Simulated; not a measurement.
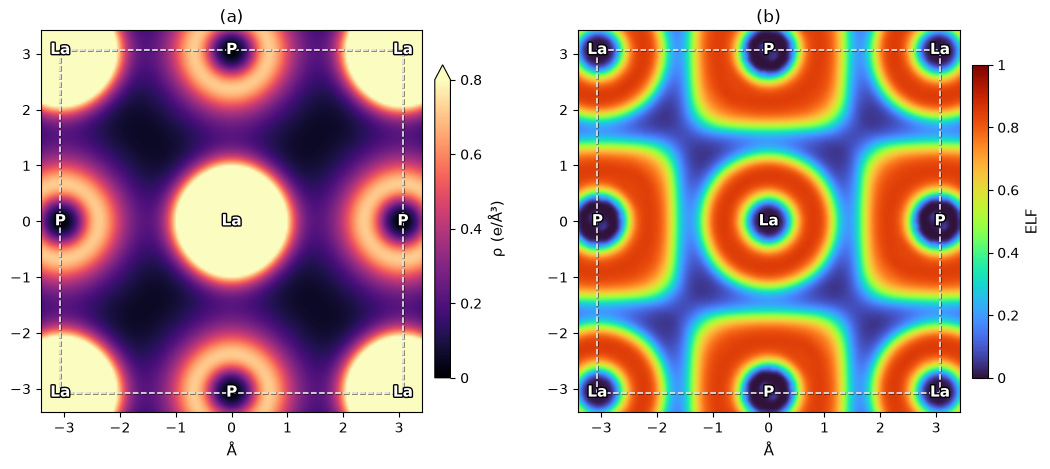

The picture shows: LaP. (a) valence electron density; (b) electron localisation function on the (010) plane of the conventional cell.

Space group Fm-3m.

Computed with Kohn-Sham DFT of a periodic cell, B3LYP, built-in PAW.

The density is the valence pseudo-density of a PAW calculation; it isn't the true density close to the nuclei.

```
La P
1.0
     6.13831    0.00000    0.00000
     0.00000    6.13831    0.00000
     0.00000    0.00000    6.13831
La P
4 4
Direct
  0.00000 0.00000 0.00000
  0.50000 0.50000 0.00000
  0.50000 0.00000 0.50000
  0.00000 0.50000 0.50000
  0.50000 0.00000 0.00000
  0.00000 0.50000 0.00000
  0.00000 0.00000 0.50000
  0.50000 0.50000 0.50000
```

Read the bonding off the picture.

Answer.
- Atoms in the plane: La and P.
- La–P (3.07 Å): ρ at the midpoint is about 0.22 e/Å³; the ELF peaks at about 0.85 in the valence shell of P, 0.9 Å from its nucleus, and drops to about 0.20 between the two atoms.
- Between the atoms the lowest density in this plane is 0.06 e/Å³.
- The features right at La lie inside the PAW spheres, where the map follows smoothed inner orbitals and isn't to be read closely.

Does the calculation give a band gap?

Answer. It is gapped, with a Kohn–Sham gap of 0.83 eV on the k-point mesh (the band edges may lie off the mesh, which would make the gap smaller).

Run time: the B3LYP cell relaxation behind this (2 atoms in its input) took 22 s of wall time on 2 threads of AMD EPYC 9R45 (Zen 5), with a peak memory of 0.93 GiB. Command: `dft run input.yaml --threads 2 --pin off --max-ram 5632MiB --backend cpu --events-out ev --progress --plain --runs-dir out`. The host was shared, and the program was a development build.
